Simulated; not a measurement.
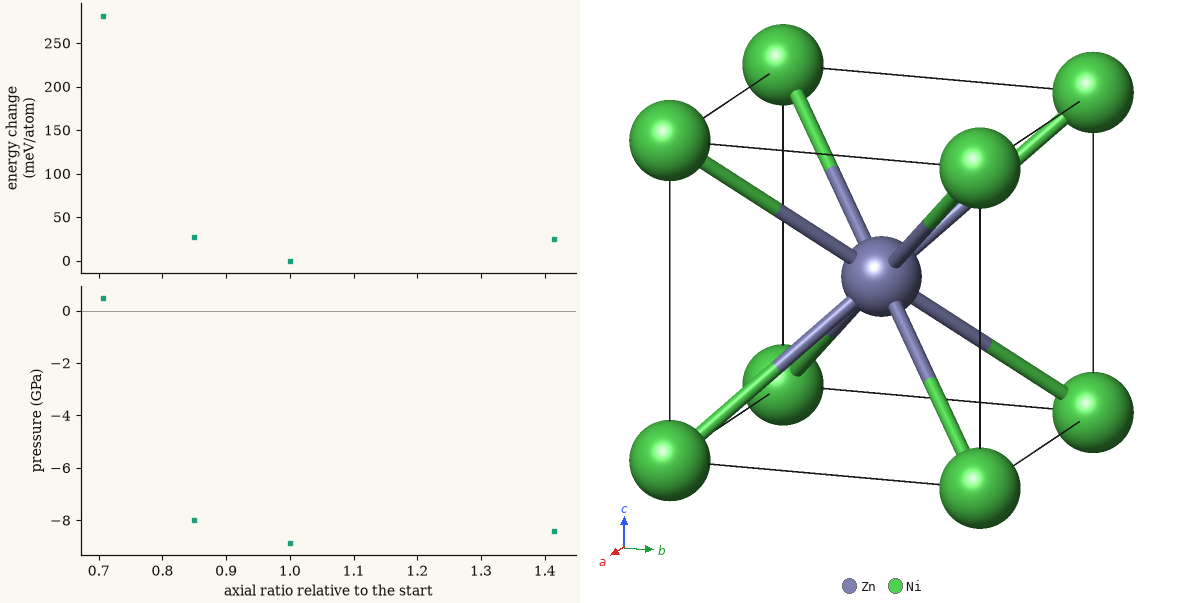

The figure shows the energy change and pressure against relative axial ratio for ZnNi, space group Pm-3m (No. 221). The cell is drawn beside the plot.

Structure:
```yaml
crystal:
  lattice:
    - [2.90830, 0.00000, 0.00000]
    - [0.00000, 2.90830, 0.00000]
    - [0.00000, 0.00000, 2.90830]
  atoms:
    - { symbol: Zn, position: [0.50000, 0.50000, 0.50000] }
    - { symbol: Ni, position: [0.00000, 0.00000, 0.00000] }
```

Calculation: deformation of a crystal at fixed volume, lengths along the axis scaled against those across it, fractional coordinates fixed, by plane-wave density functional theory with PAW datasets, free energies less that of the undisturbed cell, pressure positive in compression; scalar-relativistic. Level: r2SCAN, collinear spin.

- wave cutoff: 500 eV
- k mesh: 18×18×18
- occupations: Gaussian
- smearing width: 0.15 eV
- k shift: (0, 0, 0) (mesh steps)
- start: as given
- path: tetragonal
- axis direction: (0, 0, 1) (Cartesian unit vector)

The points at relative axial ratio 0.780 and 1.200 are left out of the plot. What values does the calculation give there?

| axial ratio relative to the start | energy change (meV/atom) | pressure (GPa) |
| --- | --- | --- |
| 0.780 | 105 | −5.432 |
| 1.200 | −9 | −9.034 |

Caveats: reference crystal is not relaxed; state may not be the lowest.

Timing: 6 of the runs behind this (r2SCAN single point; inputs of 2 atoms) took 60 s to 2.8 min of wall time each (median 98 s), on one thread of virtual AMD Turin (Zen 5). Launch command: `dft run input.yaml --threads 1 --pin off --max-ram 2560MiB --backend cpu --events-out ev --progress --plain --runs-dir out`. The hosts were shared, so the times are rough. The program was a development build.
